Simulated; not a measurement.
# YOF (P4/nmm):H_i (+1), local modes and isotope shifts

Aim: the vibrational modes that H_i brings to YOF (P4/nmm) at charge +1. Model: a cell of 48 host atoms with 1 H put in, relaxed beforehand.

Method: plane-wave PAW DFT, LDA; finite-displacement force constants among the atoms nearest to a defect, the others at rest.

## 1. Starting point

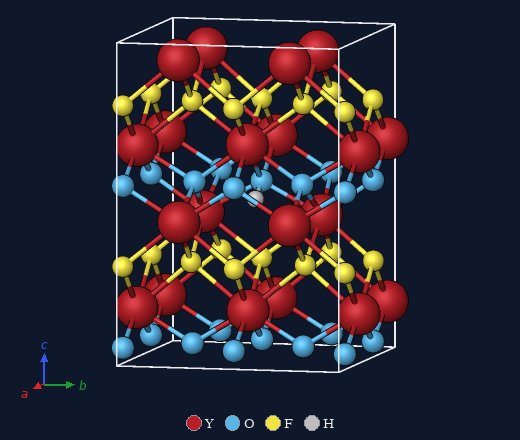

The starting structure, seen slightly off an axis (yttrium red, oxygen blue, fluorine yellow, hydrogen light grey). Some periodic images of atoms are drawn too.

The cell holds 49 atoms: 16 Y, 16 O, 16 F and 1 H. Its edges and angles: a = 7.541 Å, b = 7.541 Å, c = 10.711 Å, α = 90.0°, β = 90.0°, γ = 90.0°. It derives from YOF (space group P4/nmm). Nearest the centre at fractional (0.612, 0.500, 0.703): H49 at 0.14 Å, O45 at 0.88 Å, O46 at 2.14 Å, Y43 at 2.14 Å, O34 at 2.15 Å, F48 at 2.31 Å, Y44 at 2.31 Å, Y32 at 2.32 Å. The cell carries charge +1.

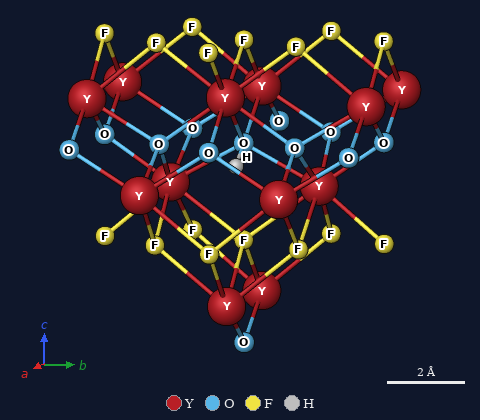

The atoms within 5 Å of the centre.

Structure file:

```xyz
49
Lattice="7.5415 0.0000 0.0000 0.0000 7.5415 0.0000 0.0000 0.0000 10.7107" Properties=species:S:1:pos:R:3 pbc="T T T"
Y     1.8718   -0.0041    3.8066
Y     0.0136    1.8748    1.5575
O     0.0002   -0.0040    2.6784
O     1.8945    1.8757    2.6852
F     1.8925    1.8874   -0.0012
F     0.0121   -0.0043   -0.0041
Y     1.8614   -0.0039    9.2071
Y    -0.0246    1.8860    6.8892
O    -0.0200   -0.0040    8.0402
O     1.9013    1.8964    8.0405
F     1.8731    1.8963    5.3641
F     0.0260   -0.0040    5.3704
Y     1.8957    3.7667    3.8143
Y     0.0136    5.6587    1.5574
O     0.0127    3.7667    2.6817
O     1.8944    5.6577    2.6852
F     1.8930    5.6459   -0.0014
F     0.0529    3.7667   -0.0008
Y     1.8701    3.7668    9.2026
Y    -0.0245    5.6474    6.8893
O     0.0126    3.7668    8.0775
O     1.9013    5.6371    8.0405
F     1.8730    5.6369    5.3642
F    -0.0463    3.7665    5.3866
Y     5.6721   -0.0040    3.8081
Y     3.7744    1.8713    1.5432
O     3.7785   -0.0041    2.6844
O     5.6622    1.8864    2.6779
F     5.6958    1.8790    0.0038
F     3.7832   -0.0038   -0.0136
Y     5.6514   -0.0040    9.1833
Y     3.7109    1.7568    6.8225
O     3.7606   -0.0040    8.0291
O     5.6086    1.9377    8.0324
F     5.6387    1.8289    5.3669
F     3.7189   -0.0042    5.3509
Y     5.6543    3.7669    3.8116
Y     3.7744    5.6622    1.5432
O     3.7679    3.7668    2.6549
O     5.6623    5.6472    2.6778
F     5.6953    5.6540    0.0038
F     3.7952    3.7662   -0.0750
Y     5.7759    3.7667    9.3242
Y     3.7109    5.7767    6.8226
O     3.8197    3.7667    7.9125
O     5.6086    5.5957    8.0324
F     5.6388    5.7045    5.3669
F     3.8142    3.7666    5.3635
H     4.6555    3.7670    7.3962
```

The cell's shortest repeat is 7.5 Å.

## 2. Vibrational modes, charge +1

Displacing only the atoms next to the defect is far cheaper than the whole cell and serves for modes that stay there; each atom costs up to six self-consistent solves.

The 8 atoms nearest to the defect's light atom are displaced in turn, the others stay at rest.

Contents of phon.qp1/input.yaml:

```yaml
crystal:
  lattice:
    - [7.54145302, 0.0, 0.0]
    - [0.0, 7.54145302, 0.0]
    - [0.0, 0.0, 10.71065542]
  atoms:
    - { symbol: "Y", position: [0.24820252033, -0.0005380364, 0.35540008358] }
    - { symbol: "Y", position: [0.00179851131, 0.24860200114, 0.14541540903] }
    - { symbol: O, position: [2.809352e-05, -0.00052894719, 0.25007316304] }
    - { symbol: O, position: [0.25120587294, 0.24872232177, 0.25070793551] }
    - { symbol: F, position: [0.25094921054, 0.25026783063, -0.00010960409] }
    - { symbol: F, position: [0.00160791479, -0.00057610372, -0.00038405567] }
    - { symbol: "Y", position: [0.24682712367, -0.0005230102, 0.85961901128] }
    - { symbol: "Y", position: [-0.00326654125, 0.25008686364, 0.64321255363] }
    - { symbol: O, position: [-0.00265496905, -0.00053519819, 0.75066989118] }
    - { symbol: O, position: [0.25211513099, 0.25146715789, 0.75070226097] }
    - { symbol: F, position: [0.24836975651, 0.25144820128, 0.50082133246] }
    - { symbol: F, position: [0.00344591238, -0.00053426626, 0.50140846258] }
    - { symbol: "Y", position: [0.25136540849, 0.49946159445, 0.35612492226] }
    - { symbol: "Y", position: [0.00180565395, 0.75034320006, 0.14540876073] }
    - { symbol: O, position: [0.00167938653, 0.49947006141, 0.25038140197] }
    - { symbol: O, position: [0.25119790957, 0.75021489414, 0.25070124252] }
    - { symbol: F, position: [0.25100971762, 0.74864342537, -0.00012816931] }
    - { symbol: F, position: [0.00701686089, 0.49946376599, -7.201717e-05] }
    - { symbol: "Y", position: [0.24797437608, 0.49947546762, 0.85920341356] }
    - { symbol: "Y", position: [-0.00324558454, 0.74884436517, 0.6432199294] }
    - { symbol: O, position: [0.00167730868, 0.49947547676, 0.75415246617] }
    - { symbol: O, position: [0.25211836122, 0.7474854819, 0.75070451723] }
    - { symbol: F, position: [0.24835924454, 0.74745165006, 0.5008247564] }
    - { symbol: F, position: [-0.00614096685, 0.499443735, 0.502915768] }
    - { symbol: "Y", position: [0.75211776578, -0.00053219656, 0.35554773221] }
    - { symbol: "Y", position: [0.50048164025, 0.24813963756, 0.14407994892] }
    - { symbol: O, position: [0.50103420136, -0.00053767125, 0.25062878067] }
    - { symbol: O, position: [0.75081137066, 0.25013331451, 0.25002351135] }
    - { symbol: F, position: [0.75526836494, 0.24915430022, 0.0003539657] }
    - { symbol: F, position: [0.50164894123, -0.00050947198, -0.00127321766] }
    - { symbol: "Y", position: [0.74938234387, -0.00053227577, 0.85739422636] }
    - { symbol: "Y", position: [0.49206190625, 0.23294921313, 0.63697992742] }
    - { symbol: O, position: [0.4986598435, -0.00052953261, 0.74963454598] }
    - { symbol: O, position: [0.74370816617, 0.25693378758, 0.74994560789] }
    - { symbol: F, position: [0.74769267485, 0.24251095489, 0.50108113533] }
    - { symbol: F, position: [0.49313383601, -0.00055731815, 0.49958806024] }
    - { symbol: "Y", position: [0.74976090242, 0.49948730037, 0.35587076132] }
    - { symbol: "Y", position: [0.50048163993, 0.75080771744, 0.14407968377] }
    - { symbol: O, position: [0.49962829844, 0.49948060656, 0.24787154339] }
    - { symbol: O, position: [0.75082339183, 0.74881926147, 0.25001568665] }
    - { symbol: F, position: [0.75520216263, 0.7497175254, 0.00035843274] }
    - { symbol: F, position: [0.50324568615, 0.499402669, -0.00700222084] }
    - { symbol: "Y", position: [0.76588929579, 0.4994638877, 0.87055220971] }
    - { symbol: "Y", position: [0.4920622674, 0.76599044375, 0.63698846207] }
    - { symbol: O, position: [0.50649555192, 0.49946458408, 0.73874787241] }
    - { symbol: O, position: [0.74369893524, 0.74199351487, 0.74994920234] }
    - { symbol: F, position: [0.74770527114, 0.75641945563, 0.50107819893] }
    - { symbol: F, position: [0.50576709382, 0.49944762177, 0.50076169024] }
    - { symbol: H, position: [0.61732384477, 0.49950787482, 0.69054513911] }
  host:
    repeats: [2, 2, 2]
    atoms:
      - { symbol: "Y", position: [0.5, 0.0, 0.71316734] }
      - { symbol: "Y", position: [0.0, 0.5, 0.28683266] }
      - { symbol: O, position: [0.0, 0.0, 0.5] }
      - { symbol: O, position: [0.5, 0.5, 0.5] }
      - { symbol: F, position: [0.5, 0.5, 0.0] }
      - { symbol: F, position: [0.0, 0.0, 0.0] }
total_charge: 1
basis:
  ecutwfc: 420
  xc_grid: 2
hamiltonian:
  xc: lda
kpoints:
  mp_grid: { grid: [1, 1, 1] }
scf:
  occupations: { method: fermi_dirac, width: 0.01 }
  max_iter: 60
output: {}
checkpoint:
  read: "../qp1.relax_smeared.run"
  write: "../phon.qp1.run"
  compress: false
  write_wavefunctions: false
  write_every: 100000
phonons:
  supercell: [1, 1, 1]
  displaced_sites: [31, 33, 42, 43, 44, 45, 47, 48]
```

Run with:

```bash
> dft run input.yaml --threads 4 --pin off --max-ram 7536MiB --backend cpu --events-out ev --progress --plain --runs-dir out
```

Numbers of over 12 decimals in the logs are rounded to 6 here.

Output:

```text
[... repeated set-up lines and file paths are left out, and long positions are rounded to six places ...]
Engine: dft, x86_64-unknown-linux-gnu
Pseudopotentials: kind: paw
Pseudopotential: Y, paw, valence charge 11, recommended cutoff 420 eV (normal), Y.paw
Pseudopotential: O, paw, valence charge 6, recommended cutoff 420 eV (normal), O.paw
Pseudopotential: F, paw, valence charge 7, recommended cutoff 420 eV (normal), F.paw
Pseudopotential: H, paw, valence charge 1, recommended cutoff 420 eV (normal), H.paw
Functional definition: SPW92
  exchange = slater_x
  correlation = pw_c
Crystal: 49 atoms, lattice volume = 609.153 Å³
Basis set: ecut = 420 eV, 11907 PW (Γ), exchange–correlation on 108×108×144 points (8 copies of the dense FFT grid, shifted against one another)
Bands: 241, of which v1, the nominal top of the filled ones, is band 192 counted from 1 (191 counted from 0)
Symmetry: 1 space group operations
k-points: 1
Non-local potential: Y, projectors of the file, l = 0: 3, l = 1: 2, l = 2: 2, l = 3: 1
Non-local potential: O, projectors of the file, l = 0: 2, l = 1: 2, l = 2: 1
Non-local potential: F, projectors of the file, l = 0: 2, l = 1: 2, l = 2: 1
Non-local potential: H, projectors of the file, l = 0: 2, l = 1: 1
PAW form: soft (Blöchl's): semilocal exchange-correlation on the pseudo side does not see the compensation charge
PAW frozen core: Y, regenerated for the run's functional, and the local potential with it (the file was generated under x = pbe(κ = 0.804, μ = 0.219515), c = pbe(β = 0.066725))
PAW frozen core: O, regenerated for the run's functional, and the local potential with it (the file was generated under x = pbe(κ = 0.804, μ = 0.219515), c = pbe(β = 0.066725))
PAW frozen core: F, regenerated for the run's functional, and the local potential with it (the file was generated under x = pbe(κ = 0.804, μ = 0.219515), c = pbe(β = 0.066725))
PAW one-centre angular grid: Y, 590 points (default); XC on 64 Gauss nodes
PAW one-centre angular grid: O, 110 points (default); XC on 64 Gauss nodes
PAW one-centre angular grid: F, 110 points (default); XC on 64 Gauss nodes
PAW one-centre angular grid: H, 110 points (default); XC on 64 Gauss nodes
Initial density: read from a saved state, or passed on in memory by an earlier SCF of this step, an earlier step, the calling program or the single point that the run made first
Stability of the state it starts from, as read at its close in the unpolarized treatment: not read negative (Ritz values of 1 − χ₀K, real part plus size of imaginary part, from 1.0 to 1.4, by its mixing steps under no symmetry)
Initial wavefunctions: those read from a saved state, or passed on in memory by an earlier step or the calling program
Functional: x = slater, c = lda
iter 1 solved again at ethr=1.17e-11 eV; its pass at ethr=3.10e-3 eV (dr2=4.50e-8 eV) is discarded
SCF iter   1: F=—  HF=-81643.717708 eV  |F-HF|=—  |Δ(HF+E_count)|=         —  Δρ=2.88e-6  dr2=4.49e-8  ethr=1.17e-11  ⟨swp⟩=2.0  Hψ=675  notcnv=0
preconditioner: auto → Resta (q_TF=auto, 2.526 Å⁻¹)  ε∞=3.8  [insulator: Δε(μ)=4.768 eV  Ē_g=16.966 eV  σ=0.010 eV  W_gap=1.00  n_scr=156 (ndim 8)  ℏωp=28.2 eV  f_vac=0.056  D(μ)=0.00/eV (n_scr^D=0)  ε∞_Penn≈3.8]
SCF iter   2: F=—  HF=-81643.717708 eV  |F-HF|=—  |Δ(HF+E_count)|=   2.65e-9  Δρ=1.44e-6  dr2=1.42e-8  ethr=1.17e-11  ⟨swp⟩=2.0  Hψ=348  notcnv=0
SCF iter   3: F=—  HF=-81643.717708 eV  |F-HF|=—  |Δ(HF+E_count)|=  3.20e-10  Δρ=8.30e-7  dr2=4.90e-9  ethr=3.70e-12  ⟨swp⟩=2.0  Hψ=348  notcnv=0
SCF iter   4: F=—  HF=-81643.717708 eV  |F-HF|=—  |Δ(HF+E_count)|=  2.47e-10  Δρ=1.93e-7  dr2=1.85e-10  ethr=1.28e-12  ⟨swp⟩=2.0  Hψ=349  notcnv=0
SCF iter   5: F=-81643.717708 eV  HF=-81643.717708 eV  |F-HF|=8.73e-11  |Δ(HF+E_count)|=    0.00e0  Δρ=1.12e-7  dr2=5.85e-11  ethr=1.00e-12  ⟨swp⟩=5.0  Hψ=772  notcnv=0
SCF 1 converged in 5 iterations: F = -81643.717708 eV  dr2 = 5.85e-11
[...]
SCF 7 converged in 4 iterations: F = -81643.717641 eV  dr2 = 5.00e-12
[...]
SCF 8 converged in 9 iterations: F = -81643.717663 eV  dr2 = 1.06e-12
[...]
SCF 9 converged in 4 iterations: F = -81643.717668 eV  dr2 = 4.43e-12
[...]
SCF 10 converged in 9 iterations: F = -81643.717642 eV  dr2 = 3.06e-12
[...]
SCF 11 converged in 4 iterations: F = -81643.717657 eV  dr2 = 2.86e-12
[...]
SCF 12 converged in 9 iterations: F = -81643.717671 eV  dr2 = 2.74e-12
[...]
SCF 13 converged in 4 iterations: F = -81643.717642 eV  dr2 = 4.84e-12
[...]
SCF 14 converged in 8 iterations: F = -81643.717710 eV  dr2 = 4.07e-12
[...]
SCF 45 converged in 4 iterations: F = -81643.717669 eV  dr2 = 3.07e-12
[...]
SCF 46 converged in 9 iterations: F = -81643.717668 eV  dr2 = 2.77e-12
[...]
SCF 47 converged in 4 iterations: F = -81643.717671 eV  dr2 = 4.17e-12
[...]
SCF 48 converged in 9 iterations: F = -81643.717643 eV  dr2 = 1.74e-12
[...]
SCF 49 converged in 4 iterations: F = -81643.717664 eV  dr2 = 4.34e-12
SCF converged after 5 iterations
Free energy (F): -81643.717708 eV
Harris-Foulkes:  -81643.717708 eV  (|F-HF|=8.73e-11)
Internal energy: -81643.717708 eV  (E = F + TS)
E sigma→0 (E₀):  -81643.717708 eV
Fermi energy:    11.057826 eV
--- Per-component energies (eV) ---
  E_band       = -1588.220279
  E_kinetic    = 11042.880094
  E_local      = -21684.825329  (includes V_loc(G=0)·N_el)
  E_nonlocal   = 2870.454376
  E_hartree    = 7552.126660
  E_xc         = -5203.699890
  E_vxc        = -6347.354204  (∫ρ·V_xc dr)
  E_paw        = -48950.546433  (= ΣΔE_a)
  E_vpaw       = -2573.700925  (= ΣTr[D̂ρ^β])
  E_aug_tail   = 0.072322  (compensation charges beyond the density's cutoff)
  E_ewald      = -27278.815651
  E_core_change = 8.636144  (= ΣΔE_core)
  E_smearing   = -0.000000  (= −TS)
  E_closure    = 0.000000  (closes the sum)
  E_deformation_potential = 18.955813  (in the stress; not in F)
  Σ components = -81643.717708   (vs F -81643.717708, Δ=0.00e0)
--- Forces (eV/Å), atoms counted from 1 ---
  atom   1  Y      0.00232007     0.00038749     0.00008227
  atom   2  Y      0.00008625     0.00148625    -0.00326437
  [... 18 atoms left out ...]
  atom  21  O     -0.00002547    -0.00046071    -0.00114708
  [... 10 atoms left out ...]
  atom  32  Y     -0.00062889     0.00351357     0.00644616
  [... 1 atom left out ...]
  atom  34  O     -0.00030239    -0.00247103    -0.00076085
  [... 8 atoms left out ...]
  atom  43  Y     -0.00249654    -0.00070795    -0.00432133
  atom  44  Y     -0.00103127    -0.00299076     0.00577647
  atom  45  O      0.00766121     0.00000019    -0.00078282
  atom  46  O      0.00020597     0.00232461    -0.00138294
  atom  47  F     -0.00084844     0.00204757     0.00034212
  atom  48  F      0.00581786     0.00054409    -0.00354333
  atom  49  H     -0.00513283    -0.00048678     0.00098554
  max |Σ_I F_I| component: 1.57e-6 eV/Å
--- Band table (eV) ---
  k-point 0: bands = ["-31.2137", "-31.1709", "-31.0496", "-31.0144", [... 233 left out ...] "16.3755", "16.3854", "16.4864", "16.8372"]
--- Phonons: 48 displaced members + reference (amplitude 0.0025 Å, Σ member SCF iterations 317) ---
  symmetry images taken by strict's conditions (phonons.symmetry_images: auto; settled by no image being taken that strict refuses)
  force constants formed among 8 of 49 sites (Y 31, O 33, Y 42, Y 43, O 44, O 45, F 47, H 48); the other 41 at rest. The modes move the named sites alone.
  the frequencies, the zero-point energy and the sums are of the block with the acoustic sum rule laid on its rows. Row sums over every site: 5.4e-4 eV/Å² at the most
  transpose residual: 4.7e-4 eV/Å²
  largest component of a force at the reference: 7.7e-3 eV/Å on a named site, 6.9e-3 eV/Å on a site at rest
  frequencies among the named sites at Γ of the cell (cm⁻¹): 126.59 163.65 168.70 178.49 195.01 198.31 209.41 213.50 236.74 241.77 256.85 281.99 317.31 328.22 380.60 391.52 433.60 435.68 484.43 511.64 514.38 800.61 997.95 3461.94
  unstable modes among the named sites: 0
  frequencies as built, with no sum rule (cm⁻¹): 126.59 163.65 168.70 178.49 195.01 198.31 209.40 213.50 236.74 241.77 256.85 281.99 317.31 328.21 380.59 391.51 433.60 435.68 484.43 511.64 514.38 800.61 997.91 3461.94
  zero-point energy: 0.714700 eV/cell   skipped modes (ω ≤ 0): 0
  not written: the harmonic force-constant file, the file of eigenvectors (these modes' are written with the force constants), the density of states and the dispersion, which are of every site
```

Run time: 82 s. Hardware: 4 threads of Intel Xeon Platinum 8488C (Sapphire Rapids), shared host; peak memory 0.83 GiB; 4.8 min of CPU time.

Frequencies (cm⁻¹): 127, 164, 169, 178, 195, 198, 209, 214, 237, 242, 257, 282, 317, 328, 381, 392, 434, 436, 484, 512, 514, 801, 998, 3462.

The highest modes, neighbours within 0.3 cm⁻¹ together, with the atoms that hold the largest share of the mass-weighted motion:

| mode (cm⁻¹) | modes | mostly on | share |
| --- | --- | --- | --- |
| 3462 | 1 | H49 | 0.94 |
| 998 | 1 | H49 | 0.98 |
| 801 | 1 | H49 | 0.93 |
| 514 | 1 | 3 O atoms | 0.97 |
| 512 | 1 | 3 O atoms | 0.97 |
| 484 | 1 | 2 O atoms | 0.96 |
| 436 | 1 | 3 O atoms | 0.91 |
| 434 | 1 | 3 O atoms | 0.99 |
| 392 | 1 | 3 O atoms | 0.97 |
| 381 | 1 | 3 O atoms | 0.60 |
| 328 | 1 | 3 O atoms | 0.87 |
| 317 | 1 | 3 O atoms | 0.85 |

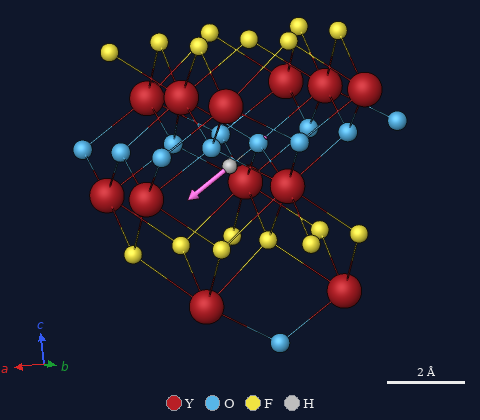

Displacements in the mode at 3462 cm⁻¹; arrows are exaggerated.

The same force constants with one atom's mass changed (harmonic; one of equivalent atoms and modes; a selection: the three modes with most weight on each atom were tried, and rows pass where the shift fits the atom's share). 0.113 u is the muon, whose zero-point motion makes the harmonic value poor.

| atom | mass (u) | new mass (u) | mode (cm⁻¹) | with the new mass (cm⁻¹) | old over new |
| --- | --- | --- | --- | --- | --- |
| H49 | 1.008 | 0.113 | 3462 | 10044 | 0.345 |
| H49 | 1.008 | 0.113 | 998 | 2946 | 0.339 |
| H49 | 1.008 | 0.113 | 801 | 2316 | 0.346 |
| H49 | 1.008 | 2.014 | 3462 | 2523 | 1.372 |
| H49 | 1.008 | 2.014 | 998 | 715 | 1.396 |
| H49 | 1.008 | 2.014 | 801 | 592 | 1.353 |
| H49 | 1.008 | 3.016 | 3462 | 2121 | 1.633 |
| H49 | 1.008 | 3.016 | 998 | 594 | 1.681 |
| O45 | 15.999 | 17.999 | 514 | 500 | 1.028 |
| O46 | 15.999 | 17.999 | 484 | 473 | 1.024 |
| O46 | 15.999 | 17.999 | 434 | 419 | 1.034 |
| O46 | 15.999 | 17.999 | 392 | 384 | 1.020 |
| O45 | 15.999 | 17.999 | 381 | 371 | 1.025 |
| O45 | 15.999 | 17.999 | 317 | 305 | 1.040 |

## 3. Summary of results

```json
{
 "atoms displaced": "8",
 "highest modes": "3462, 998, 801, 514 cm⁻¹",
 "highest mode lies on": "H49, share 0.94"
}
```

In words: The highest mode among the displaced atoms lies at 3462 cm⁻¹, with a share of 0.94 on H49. More than 3 % above the host's highest zone-centre mode (618 cm⁻¹, from a linear-response run of the host's unit cell, which may be at another functional or a lower cutoff, so it is good to some per cent) lie 3462 cm⁻¹ (H49), 998 cm⁻¹ (H49), 801 cm⁻¹ (H49). A mode above the host's spectrum can't spread into the crystal, and holding atoms can only lower the highest mode, so that one is local unless the host has higher modes off the zone centre. In the relaxed cell the nearest neighbours of H49 are O45 at 0.98 Å, O46 at 2.16 Å and O34 at 2.16 Å. Deuterium moves the 3462 cm⁻¹ mode to 2523 cm⁻¹, a ratio of 1.372 against √2 = 1.414 for a hydrogen on a fixed wall. These values are harmonic: anharmonicity lowers a free stretch of hydrogen by some per cent, and for hydrogen in a short hydrogen bond or a bridge it is much larger. Limits: harmonic modes at zero temperature, the far atoms held, one cell of 49 atoms sampled at the zone centre, and LDA's own bond lengths, which move frequencies by a few per cent.

[Logs are printed without paths, hosts, clocks, repeated set-up lines and the standing remarks that a program may print on its own settings, such as how far it seeks lower states.]

[Hosts, paths, dates, database ids (printed as entryN), source tags and the programs' standing remarks are cut or masked in the printed files.]

[For some hosts the program warned that the k-mesh of the response run may be too coarse for force constants and the static dielectric constant; such warnings are not shown here.]
